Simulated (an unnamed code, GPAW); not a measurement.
## ZnH2S2 (model structure): optical spectrum from first principles

Wanted: where ZnH2S2 (model structure) starts to absorb, how strongly, and its refractive index. The structure is a model built here, which may or may not match a known phase. It was built so: All Mn replaced by Zn and O replaced by S in the P-3m1 structure of MnH2O2. The cell is first relaxed with the unnamed code.

Calculated with GPAW 26.7.0; DFT, revPBE, plane-wave PAW (GPAW data sets), scalar-relativistic, RPA, optical limit.

**1. The structure**

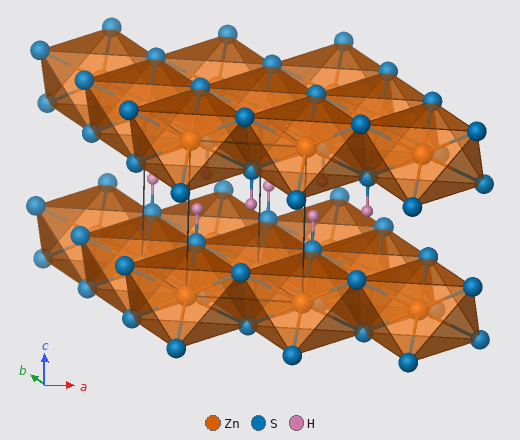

The starting structure, seen slightly off an axis (zinc orange, sulfur blue, hydrogen pink). 2×2×1 cells are drawn. Some periodic images of atoms are drawn too.

**2. Relaxation**

The structure was built or cut out here, so it is relaxed before any spectrum is computed.

This step: DFT, revPBE, plane-wave PAW, default files, scalar-relativistic, relaxation (unnamed code).

The input, input.yaml:

```yaml
crystal:
  lattice:
    - [3.7858108127, 2.9e-09, 0.0]
    - [-1.8929054088, 3.2786083362, 0.0]
    - [0.0, 0.0, 5.21859459]
  atoms:
    - { symbol: Zn, position: [0.0, 0.0, 0.0] }
    - { symbol: S, position: [0.6666666667, 0.3333333333, 0.774] }
    - { symbol: S, position: [0.3333333333, 0.6666666667, 0.226] }
    - { symbol: H, position: [0.6666666667, 0.3333333333, 0.554] }
    - { symbol: H, position: [0.3333333333, 0.6666666667, 0.446] }
kpoints:
  mp_grid: { grid: [7, 7, 5] }
scf:
  occupations: { method: fermi_dirac, width: 0.05 }
hamiltonian:
  xc: revpbe
output:
  forces: true
  stress: true
  write_density: true
  write_potential: true
  elf: true
  volumetric_format: npy
relax:
  f_tol: 0.02
  max_steps: 50
  cell: {}
```

Started as:

```bash
$ dft run input.yaml --threads 1 --pin off --max-ram 4096MiB --backend cpu --events-out ev --progress --plain --runs-dir out
```

Numbers of over 12 decimals in the logs are rounded to 6 here.

The log of the run:

```text
Engine: dft, x86_64-unknown-linux-gnu
Pseudopotentials: kind: paw
Pseudopotential: Zn, paw, valence charge 12, recommended cutoff 420 eV (normal), Zn.paw
Pseudopotential: S, paw, valence charge 6, recommended cutoff 420 eV (normal), S.paw
Pseudopotential: H, paw, valence charge 1, recommended cutoff 420 eV (normal), H.paw
Functional definition: revPBE
  parameter kappa = 1.245
  parameter beta = 0.066725
  exchange = pbe_x(kappa = kappa, mu = beta*pi^2/3)
  correlation = pbe_c(beta = beta)
Crystal: 5 atoms, lattice volume = 64.774 Å³
Basis set: ecut = 420 eV, 1265 PW (Γ), exchange–correlation on 54×54×72 points (8 copies of the dense FFT grid, shifted against one another)
Bands: 18, of which v1, the nominal top of the filled ones, is band 13 counted from 1 (12 counted from 0)
Symmetry: 12 space group operations
Space group: P-3m1 (ITA 164), of the structure as read, at distance tolerance 4.0e-5 Å
k-points: 32 of 245
Non-local potential: Zn, projectors of the file, l = 0: 2, l = 1: 2, l = 2: 3, l = 3: 1
Non-local potential: S, projectors of the file, l = 0: 2, l = 1: 2, l = 2: 2
Non-local potential: H, projectors of the file, l = 0: 2, l = 1: 1
PAW form: soft (Blöchl's): semilocal exchange-correlation on the pseudo side does not see the compensation charge
PAW frozen core: Zn, regenerated for the run's functional, and the local potential with it (the file was generated under x = pbe(κ = 0.804, μ = 0.219515), c = pbe(β = 0.066725))
PAW frozen core: S, regenerated for the run's functional, and the local potential with it (the file was generated under x = pbe(κ = 0.804, μ = 0.219515), c = pbe(β = 0.066725))
PAW one-centre angular grid: Zn, 590 points (default); XC on 64 Gauss nodes
PAW one-centre angular grid: S, 110 points (default); XC on 64 Gauss nodes
PAW one-centre angular grid: H, 110 points (default); XC on 64 Gauss nodes
Initial density: superposition of atomic densities (neutral atoms: chi_scale 0, normalization atom), corrected by the library's trained network
Initial wavefunctions: pseudopotential atomic-orbital guess
Functional: x = revpbe(κ = 1.245, μ = 0.219515), c = pbe(β = 0.066725)
SCF iter   1: F=—  HF=-5163.325390 eV  |F-HF|=—  |Δ(HF+E_count)|=         —  Δρ=2.85e-3  dr2=4.31e-3  ethr=1.77e-3  ⟨swp⟩=5.8  Hψ=3200  notcnv=0
preconditioner: auto → Resta (q_TF=auto, 2.343 Å⁻¹)  ε∞=4.8  [insulator: Δε(μ)=2.955 eV  Ē_g=12.020 eV  σ=0.050 eV  W_gap=1.00  n_scr=20 (ndim 8)  ℏωp=23.5 eV  f_vac=0.021  D(μ)=0.00/eV (n_scr^D=0)  ε∞_Penn≈4.8]
SCF iter   2: F=—  HF=-5163.319165 eV  |F-HF|=—  |Δ(HF+E_count)|=   6.23e-3  Δρ=1.53e-3  dr2=1.20e-3  ethr=1.66e-5  ⟨swp⟩=2.2  Hψ=1202  notcnv=0  defer=1
SCF iter   3: F=—  HF=-5163.319653 eV  |F-HF|=—  |Δ(HF+E_count)|=   4.89e-4  Δρ=5.80e-4  dr2=1.91e-4  ethr=4.61e-6  ⟨swp⟩=2.0  Hψ=895  notcnv=0  defer=1
SCF iter   4: F=—  HF=-5163.319576 eV  |F-HF|=—  |Δ(HF+E_count)|=   7.69e-5  Δρ=2.58e-4  dr2=4.50e-5  ethr=7.34e-7  ⟨swp⟩=2.0  Hψ=885  notcnv=0  defer=2
SCF iter   5: F=—  HF=-5163.319558 eV  |F-HF|=—  |Δ(HF+E_count)|=   1.88e-5  Δρ=7.49e-5  dr2=5.06e-6  ethr=1.73e-7  ⟨swp⟩=2.0  Hψ=883  notcnv=0  defer=2
SCF iter   6: F=—  HF=-5163.319563 eV  |F-HF|=—  |Δ(HF+E_count)|=   5.18e-6  Δρ=3.11e-5  dr2=9.79e-7  ethr=1.95e-8  ⟨swp⟩=2.2  Hψ=923  notcnv=0  defer=2
SCF iter   7: F=—  HF=-5163.319564 eV  |F-HF|=—  |Δ(HF+E_count)|=   1.66e-6  Δρ=1.68e-5  dr2=1.63e-7  ethr=3.76e-9  ⟨swp⟩=2.0  Hψ=960  notcnv=0  defer=2
SCF iter   8: F=-5163.319565 eV  HF=-5163.319565 eV  |F-HF|=1.26e-8  |Δ(HF+E_count)|=   2.80e-7  Δρ=2.75e-6  dr2=5.40e-9  ethr=3.85e-10  ⟨swp⟩=9.2  Hψ=3850  notcnv=0
SCF 1 converged in 8 iterations: F = -5163.319565 eV  dr2 = 5.40e-9
  greatest PAW one-centre occupation: 0.989 electrons in one spin orbital (limit 2), on the Zn atom at site 0 (counted from 0), in its partial waves of l = 2
relax step   1: F+E_penalty+E_count = -5163.31956469 eV  Δ(F+E_penalty+E_count) = +0.000e0 eV  max|allowed force component| = 8.640e0 eV/Å  Δτ_max = 0.0000 Å  P = +24.599 GPa  Ω = 64.774 Å³  (8 SCF iters, dr2 threshold 1.00e-7 eV, accepted)
Crystal: 5 atoms, lattice volume = 71.373 Å³
Basis set: ecut = 420 eV, 1447 PW (Γ), exchange–correlation on 54×54×72 points (8 copies of the dense FFT grid, shifted against one another)
Initial density: handed on by an earlier stage of this run
Initial wavefunctions: those handed on with the density
iter 1 solved again at ethr=6.48e-4 eV; its pass at ethr=3.10e-3 eV (dr2=1.68e-1 eV) is discarded
SCF iter   1: F=—  HF=-5164.769258 eV  |F-HF|=—  |Δ(HF+E_count)|=         —  Δρ=1.80e-2  dr2=1.68e-1  ethr=6.48e-4  ⟨swp⟩=1.0  Hψ=4197  notcnv=0
preconditioner: auto → Resta (q_TF=auto, 2.306 Å⁻¹)  ε∞=4.8  [insulator: Δε(μ)=2.774 eV  Ē_g=11.541 eV  σ=0.050 eV  W_gap=1.00  n_scr=22 (ndim 8)  ℏωp=22.4 eV  f_vac=0.046  D(μ)=0.00/eV (n_scr^D=0)  ε∞_Penn≈4.8]
SCF iter   2: F=—  HF=-5164.728145 eV  |F-HF|=—  |Δ(HF+E_count)|=   4.11e-2  Δρ=8.65e-3  dr2=3.68e-2  ethr=6.45e-4  ⟨swp⟩=2.1  Hψ=766  notcnv=0
SCF iter   3: F=—  HF=-5164.721252 eV  |F-HF|=—  |Δ(HF+E_count)|=   6.89e-3  Δρ=1.35e-3  dr2=2.63e-3  ethr=1.42e-4  ⟨swp⟩=2.1  Hψ=1143  notcnv=0
SCF iter   4: F=—  HF=-5164.722015 eV  |F-HF|=—  |Δ(HF+E_count)|=   7.63e-4  Δρ=1.62e-3  dr2=1.12e-3  ethr=1.01e-5  ⟨swp⟩=2.0  Hψ=1075  notcnv=0  defer=1
SCF iter   5: F=—  HF=-5164.721746 eV  |F-HF|=—  |Δ(HF+E_count)|=   2.69e-4  Δρ=3.38e-4  dr2=1.01e-4  ethr=4.31e-6  ⟨swp⟩=2.0  Hψ=1112  notcnv=0  defer=1
SCF iter   6: F=—  HF=-5164.721993 eV  |F-HF|=—  |Δ(HF+E_count)|=   2.47e-4  Δρ=1.38e-4  dr2=2.22e-5  ethr=3.88e-7  ⟨swp⟩=2.0  Hψ=970  notcnv=0  defer=1
SCF iter   7: F=—  HF=-5164.722025 eV  |F-HF|=—  |Δ(HF+E_count)|=   3.14e-5  Δρ=3.96e-5  dr2=1.63e-6  ethr=8.53e-8  ⟨swp⟩=2.0  Hψ=944  notcnv=0  defer=1
SCF iter   8: F=-5164.722031 eV  HF=-5164.722031 eV  |F-HF|=1.38e-7  |Δ(HF+E_count)|=   5.84e-6  Δρ=1.28e-5  dr2=2.13e-7  ethr=1.92e-9  ⟨swp⟩=10.6  Hψ=4405  notcnv=0
SCF 2 converged in 8 iterations: F = -5164.722031 eV  dr2 = 2.13e-7
relax step   2: F+E_penalty+E_count = -5164.72203085 eV  Δ(F+E_penalty+E_count) = -1.402e0 eV  max|allowed force component| = 3.198e0 eV/Å  Δτ_max = 0.0552 Å  P = +9.893 GPa  Ω = 71.373 Å³  energy of the carried Pulay correction = -5.957e-3 eV  (8 SCF iters, dr2 threshold 5.00e-7 eV, accepted)
Crystal: 5 atoms, lattice volume = 76.731 Å³
Basis set: ecut = 420 eV, 1507 PW (Γ), exchange–correlation on 54×54×72 points (8 copies of the dense FFT grid, shifted against one another)
iter 1 solved again at ethr=2.17e-4 eV; its pass at ethr=3.10e-3 eV (dr2=5.63e-2 eV) is discarded
[...]
relax step  16: F+E_penalty+E_count = -5165.23580539 eV  Δ(F+E_penalty+E_count) = -9.797e-3 eV  max|allowed force component| = 5.778e-3 eV/Å  Δτ_max = 0.0000 Å  P = +0.047 GPa  Ω = 96.041 Å³  stress off target by 1.67e-1 GPa  SCF on the basis re-selected at this cell (its energy is not comparable with the rows above)  (9 SCF iters)
relax step  17: F+E_penalty+E_count = -5165.23679560 eV  Δ(F+E_penalty+E_count) = -9.902e-4 eV  max|allowed force component| = 1.321e-2 eV/Å  Δτ_max = 0.0324 Å  P = +0.060 GPa  Ω = 97.665 Å³  energy of the carried Pulay correction = -7.709e-4 eV  (7 SCF iters, dr2 threshold 6.94e-8 eV, accepted)
relax step  18: F+E_penalty+E_count = -5165.23728934 eV  Δ(F+E_penalty+E_count) = -4.937e-4 eV  max|allowed force component| = 3.595e-2 eV/Å  Δτ_max = 0.0488 Å  P = +0.113 GPa  Ω = 100.190 Å³  energy of the carried Pulay correction = -2.041e-3 eV  (7 SCF iters, dr2 threshold 7.56e-8 eV, accepted)
relax step  19: F+E_penalty+E_count = -5165.23645450 eV  Δ(F+E_penalty+E_count) = +8.348e-4 eV  max|allowed force component| = 6.884e-2 eV/Å  Δτ_max = 0.0603 Å  P = +0.165 GPa  Ω = 103.529 Å³  energy of the carried Pulay correction = -3.850e-3 eV  (7 SCF iters, dr2 threshold 2.01e-7 eV, accepted)
relax step  20: F+E_penalty+E_count = -5165.23650472 eV  Δ(F+E_penalty+E_count) = -5.022e-5 eV  max|allowed force component| = 2.777e-3 eV/Å  Δτ_max = 0.0035 Å  P = +0.021 GPa  Ω = 103.959 Å³  energy of the carried Pulay correction = -4.095e-3 eV  (5 SCF iters, dr2 threshold 3.80e-7 eV, accepted)
relax step  21: F+E_penalty+E_count = -5165.23616695 eV  Δ(F+E_penalty+E_count) = +3.378e-4 eV  max|allowed force component| = 1.348e-3 eV/Å  Δτ_max = 0.0101 Å  P = +0.010 GPa  Ω = 104.593 Å³  energy of the carried Pulay correction = -4.460e-3 eV  (9 SCF iters, accepted)
Basis set: ecut = 420 eV, 2077 PW (Γ), exchange–correlation on 54×54×108 points (8 copies of the dense FFT grid, shifted against one another)
iter 1 solved again at ethr=5.88e-7 eV; its pass at ethr=3.10e-3 eV (dr2=1.53e-4 eV) is discarded
SCF iter   1: F=—  HF=-5165.228156 eV  |F-HF|=—  |Δ(HF+E_count)|=         —  Δρ=6.13e-4  dr2=7.19e-5  ethr=5.88e-7  ⟨swp⟩=3.0  Hψ=4666  notcnv=0
preconditioner: auto → Resta (q_TF=auto, 2.163 Å⁻¹)  ε∞=4.0  [insulator: Δε(μ)=2.158 eV  Ē_g=10.743 eV  σ=0.050 eV  W_gap=1.00  n_scr=22 (ndim 8)  ℏωp=18.5 eV  f_vac=0.271  D(μ)=0.00/eV (n_scr^D=0)  ε∞_Penn≈4.0]
SCF iter   2: F=—  HF=-5165.235705 eV  |F-HF|=—  |Δ(HF+E_count)|=   7.55e-3  Δρ=3.24e-4  dr2=1.08e-5  ethr=2.77e-7  ⟨swp⟩=2.9  Hψ=1225  notcnv=0
SCF iter   3: F=—  HF=-5165.239265 eV  |F-HF|=—  |Δ(HF+E_count)|=   3.56e-3  Δρ=1.49e-4  dr2=4.69e-6  ethr=4.17e-8  ⟨swp⟩=3.0  Hψ=1280  notcnv=0
SCF iter   4: F=—  HF=-5165.240764 eV  |F-HF|=—  |Δ(HF+E_count)|=   1.50e-3  Δρ=5.98e-5  dr2=2.77e-6  ethr=1.80e-8  ⟨swp⟩=2.8  Hψ=1208  notcnv=0
SCF iter   5: F=—  HF=-5165.240893 eV  |F-HF|=—  |Δ(HF+E_count)|=   1.28e-4  Δρ=1.68e-5  dr2=5.60e-7  ethr=1.06e-8  ⟨swp⟩=2.0  Hψ=926  notcnv=0
SCF iter   6: F=—  HF=-5165.240908 eV  |F-HF|=—  |Δ(HF+E_count)|=   1.58e-5  Δρ=4.43e-6  dr2=7.76e-8  ethr=2.15e-9  ⟨swp⟩=2.1  Hψ=888  notcnv=0
SCF iter   7: F=—  HF=-5165.240909 eV  |F-HF|=—  |Δ(HF+E_count)|=   5.16e-7  Δρ=6.53e-7  dr2=4.75e-10  ethr=2.99e-10  ⟨swp⟩=2.1  Hψ=874  notcnv=0
SCF iter   8: F=—  HF=-5165.240909 eV  |F-HF|=—  |Δ(HF+E_count)|=   1.64e-9  Δρ=3.56e-7  dr2=5.16e-10  ethr=1.83e-12  ⟨swp⟩=2.0  Hψ=993  notcnv=0
SCF iter   9: F=—  HF=-5165.240909 eV  |F-HF|=—  |Δ(HF+E_count)|=  7.80e-10  Δρ=1.27e-7  dr2=8.33e-11  ethr=1.83e-12  ⟨swp⟩=2.2  Hψ=868  notcnv=0
SCF iter  10: F=-5165.240909 eV  HF=-5165.240909 eV  |F-HF|=4.55e-12  |Δ(HF+E_count)|=  2.55e-11  Δρ=2.88e-8  dr2=3.09e-12  ethr=1.00e-12  ⟨swp⟩=6.1  Hψ=2548  notcnv=0
SCF 22 converged in 10 iterations: F = -5165.240909 eV  dr2 = 3.09e-12
relax step  22: F+E_penalty+E_count = -5165.24090897 eV  Δ(F+E_penalty+E_count) = -4.742e-3 eV  max|allowed force component| = 1.051e-3 eV/Å  Δτ_max = 0.0000 Å  P = +0.006 GPa  Ω = 104.593 Å³  stress off target by 2.99e-2 GPa  SCF on the basis re-selected at this cell (its energy is not comparable with the rows above)  (10 SCF iters)
basis re-selected at this cell: Δ(F+E_penalty+E_count) = -4.742e-3 eV, ΔP = -0.004 GPa vs the last step (what re-selecting the basis moved, of the pressure what is left beyond the Pulay correction that the steps carried, after the strain that the cell walked since its last selection, with what the two solves' SCF thresholds leave and, on support functions, any second-order correction that the steps lacked; it is no measure of the basis error at this ecutwfc). The dense FFT grid was sized anew with the basis: this SCF ran on 27×27×54 points, the steps before it on 27×27×48, so part of this shift can come from that change (see relax.cell in the input reference). [rest of the remark cut]
WARN: The input density's exchange-correlation potential varies sharply where the density is thin. Do not read a vacuum level from v_tot or v_xc, or from such a field of the output density. On a cell that repeats whose density bears no net charge and no dipole along the vacuum's axis use v_es (v_loc + v_h of the components); under efield.dipole_correction with no amplitude use v_es + v_field, which holds any external [...]
SCF converged after 10 iterations
Free energy (F): -5165.240909 eV
Harris-Foulkes:  -5165.240909 eV  (|F-HF|=4.55e-12)
Internal energy: -5165.240909 eV  (E = F + TS)
E sigma→0 (E₀):  -5165.240909 eV
Fermi energy:    2.658713 eV
--- Per-component energies (eV) ---
  E_band       = -102.833955
  E_kinetic    = 369.449812
  E_local      = -3571.649722  (includes V_loc(G=0)·N_el)
  E_nonlocal   = 677.312989
  E_hartree    = 1541.329436
  E_xc         = -347.786285
  E_vxc        = -246.418885  (∫ρ·V_xc dr)
  E_paw        = -3041.915743  (= ΣΔE_a)
  E_vpaw       = -414.184361  (= ΣTr[D̂ρ^β])
  E_aug_tail   = -0.002760  (compensation charges beyond the density's cutoff)
  E_ewald      = -791.866703
  E_core_change = -0.111933  (= ΣΔE_core)
  E_smearing   = -0.000000  (= −TS)
  E_closure    = -0.000000  (closes the sum)
  Σ components = -5165.240909   (vs F -5165.240909, Δ=0.00e0)
--- Forces (eV/Å), atoms counted from 1 ---
  atom   1  Zn     0.00000000    -0.00000000     0.00000000
  atom   2  S     -0.00000000     0.00000000    -0.00105112
  atom   3  S      0.00000000    -0.00000000     0.00105112
  atom   4  H     -0.00000000    -0.00000000    -0.00013547
  atom   5  H     -0.00000000     0.00000000     0.00013547
  max |Σ_I F_I| component: 1.45e-19 eV/Å
--- Stress (GPa, compression-positive) ---
       -0.005446       0.000000       0.000000
        0.000000      -0.005446       0.000000
        0.000000       0.000000       0.029872
  P = ⅓ Tr σ = 0.0063 GPa (0.063 kbar)
--- Band table (eV; the first three rows and the last of 32) ---
  k-point 0: bands = [... 9 lower, 0.9437, 0.9437, 1.0894, 1.0894, 3.6833, 5.2284, 6.1391, 8.1112, ... 1 higher]
  k-point 1: bands = [... 9 lower, 0.9428, 0.9428, 1.0905, 1.0905, 3.9059, 5.2388, 6.0065, 7.8850, ... 1 higher]
  k-point 2: bands = [... 9 lower, 0.9414, 0.9414, 1.0922, 1.0922, 4.4134, 5.2539, 5.6080, 7.3334, ... 1 higher]
  k-point 31: bands = [... 9 lower, -2.7279, -0.5540, 0.1791, 0.2235, 5.7367, 6.2278, 6.5663, 8.6320, ... 1 higher]
--- Relaxed structure (19 steps of the walk, 18 accepted, 3 SCFs on fresh bases) ---
  F+E_penalty+E_count = -5165.24090897 eV   max|allowed force component| = 1.051e-3 eV/Å   (the final SCF, on the basis selected at the relaxed cell)
  cell:  # Å, volume = 104.5926 Å³
    - [3.948685, 2.987745491823421e-9, 6.397751384028963e-17]
    - [-1.974342, 3.419661, -1.747898185063254e-16]
    - [8.819054220650092e-17, -2.272979174289891e-16, 7.745788]
  atoms:
    - { symbol: Zn, position: [0, 0, -3.988944025583271e-19] }
    - { symbol: S, position: [0.666667, 0.333333, 0.844526] }
    - { symbol: S, position: [0.333333, 0.666667, 0.155474] }
    - { symbol: H, position: [0.666667, 0.333333, 0.669592] }
    - { symbol: H, position: [0.333333, 0.666667, 0.330408] }
```

The job ended after 39 s (1 thread of AMD EPYC 9R45, shared host; peak memory 0.44 GiB).

Step by step:

```tsv
step	energy less that of the first step (eV)	largest force component (eV/Å)	pressure (GPa)	volume (Å³)
1	0.0000	8.6396	24.60	64.77
2	-1.4025	3.1977	9.89	71.37
3	-1.7627	1.0187	2.84	76.73
4	-1.8138	0.1966	1.17	82.64
5	-1.8413	0.0098	0.01	83.52
6	-1.8445	0.0558	-0.11	84.46
7	-1.8449	0.0251	-0.06	84.64
8	-1.8450	0.0038	-0.02	84.52
9*	-1.8806	0.0242	0.37	84.52
10	-1.8908	0.0258	0.23	86.60
11	-1.9012	0.0748	0.31	89.98
12	-1.9062	0.0637	0.19	93.32
13	-1.9064	0.0356	0.08	96.02
14	-1.9064	0.0305	-0.07	96.00
15	-1.9064	0.0009	0.01	96.04
16*	-1.9162	0.0058	0.05	96.04
17	-1.9172	0.0132	0.06	97.67
18	-1.9177	0.0359	0.11	100.19
19	-1.9169	0.0688	0.16	103.53
20	-1.9169	0.0028	0.02	103.96
21	-1.9166	0.0013	0.01	104.59
22*	-1.9213	0.0011	0.01	104.59
```

Relaxation steps marked * repeat the geometry before them on a plane-wave basis chosen anew for their cell, so energy and pressure can jump there. Relaxation step 14 was tried and not accepted.

Forces are held to the 12 operations that the run works with; a distortion that breaks them can't arise in this run.

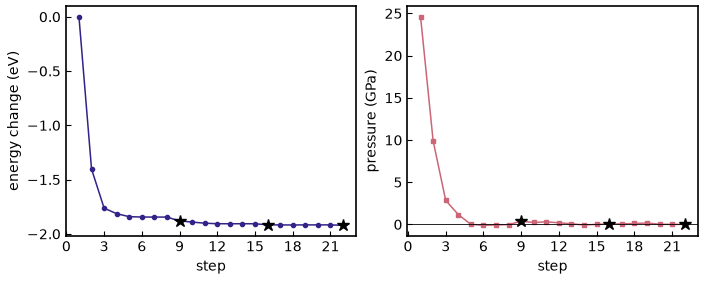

Energy and pressure along the relaxation. Stars mark steps on a basis chosen anew.

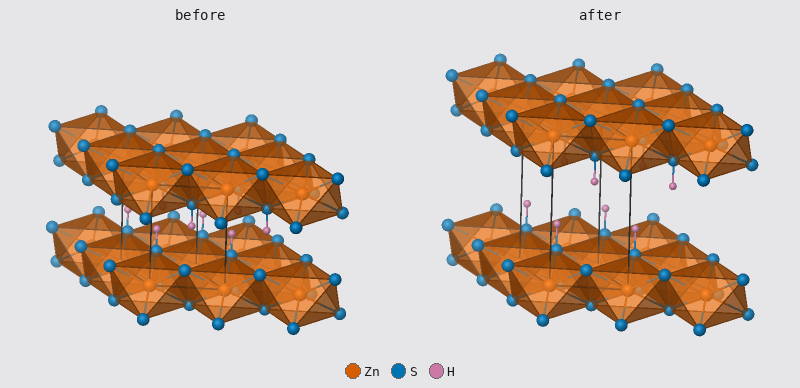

Before and after, at one scale.

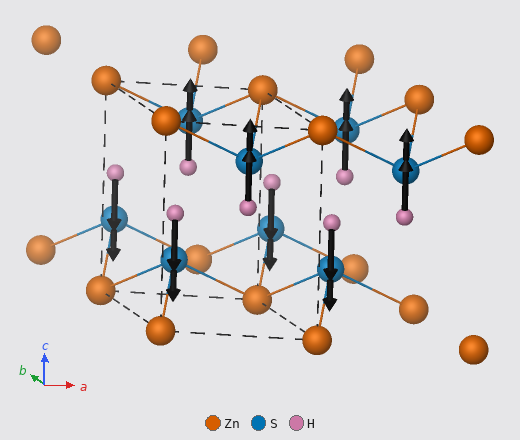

Displacements in the relaxation, exaggerated, measured against the changing cell; the longest in the cell stands for 0.90 Å. Bonds to atoms that aren't drawn are left out. 2×2×1 cells are drawn. Some periodic images of atoms are drawn too.

```tsv
cell as run	before	after	change
a (Å)	3.786	3.949	+4.3 %
b (Å)	3.786	3.949	+4.3 %
c (Å)	5.219	7.746	+48.4 %
volume (Å³/atom)	12.95	20.92	+61.5 %
```

The atoms that moved most (Å, as changes of fractional coordinates times the final cell):

```tsv
atom	dx	dy	dz	length
H4	0.000	0.000	0.895	0.895
H5	0.000	0.000	-0.895	0.895
S2	0.000	0.000	0.546	0.546
S3	0.000	0.000	-0.546	0.546
```

Final coordinates:

```xyz
5
Lattice="3.9487 0.0000 0.0000 -1.9743 3.4197 0.0000 0.0000 0.0000 7.7458" Properties=species:S:1:pos:R:3 pbc="T T T"
Zn    0.0000    0.0000    0.0000
S     1.9743    1.1399    6.5415
S     0.0000    2.2798    1.2043
H     1.9743    1.1399    5.1865
H     0.0000    2.2798    2.5593
```

The relaxation ends with a largest force component of 0.0011 eV/Å and a pressure of 0.01 GPa.

[end of part 1 of 2]

[Machine, clock and banner lines and Python warnings are left out of the logs.]

[Logs are printed without paths, hosts, clocks, repeated set-up lines and the standing remarks that a program may print on its own settings, such as how far it seeks lower states.]

[Hosts, paths, dates, database ids (printed as entryN), source tags and the programs' standing remarks are cut or masked in the printed files.]
